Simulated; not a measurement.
# CuCl: phonon dispersion

Nantokite (CuCl), cubic, space group F4̄3m (No. 216), a = 5.207 Å. Frequencies computed with LDA by density-functional perturbation theory on 4 × 4 × 4 wavevectors (a plane-wave cutoff of 420 eV and 8 × 8 × 8 k-points), at the computed lattice constants. The density of states is smoothed a little.

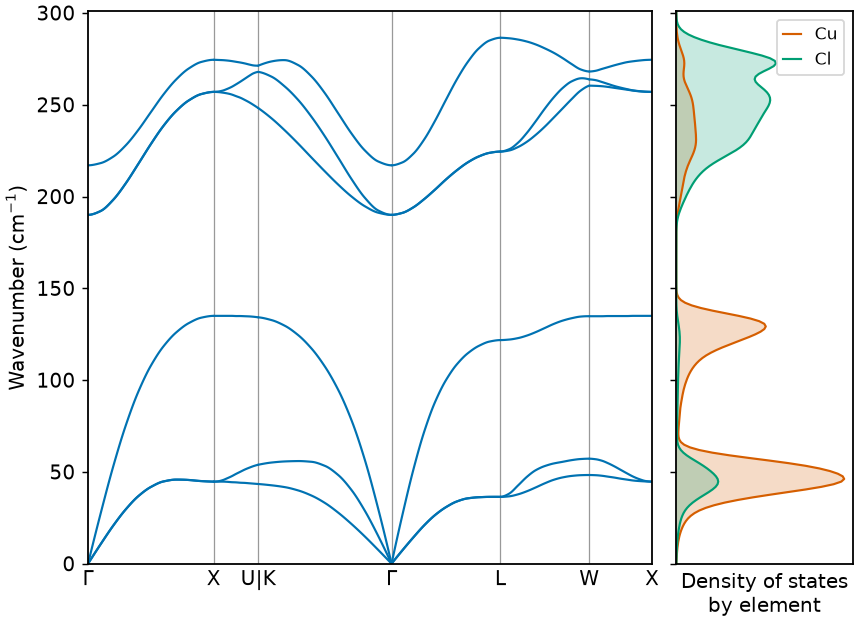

With two atoms in the primitive cell there are six branches, three of them acoustic. On the lines shown the spectrum ends at 286 cm⁻¹, at L. A gap from 135 to 190 cm⁻¹ parts the acoustic from the optical branches. Under the gap Cu carries about 85 % of the kinetic energy, over it Cl carries about 85 %. Along Γ–X, for example, the two lowest branches coincide: they are the transverse acoustic pair, which reaches 44.7 cm⁻¹ at X. At 300 K the thermal energy kT corresponds to 209 cm⁻¹; the harmonic heat capacity then reaches 94 % of the classical 3R per mole of atoms. The zero-point energy comes to 29.6 meV per atom. The LO–TO splitting is included. It puts the highest mode at Γ, approached from X, at 217 cm⁻¹; without it all modes there would lie at 190 cm⁻¹ or below.

The run (DFPT phonons, LDA, CuCl, 2 atoms, k-mesh 8×8×8, cutoff 420 eV, q-mesh 4×4×4) took 2.7 min on 4 threads of Intel Xeon at 2.50GHz (Skylake/Cascade Lake), shared host.
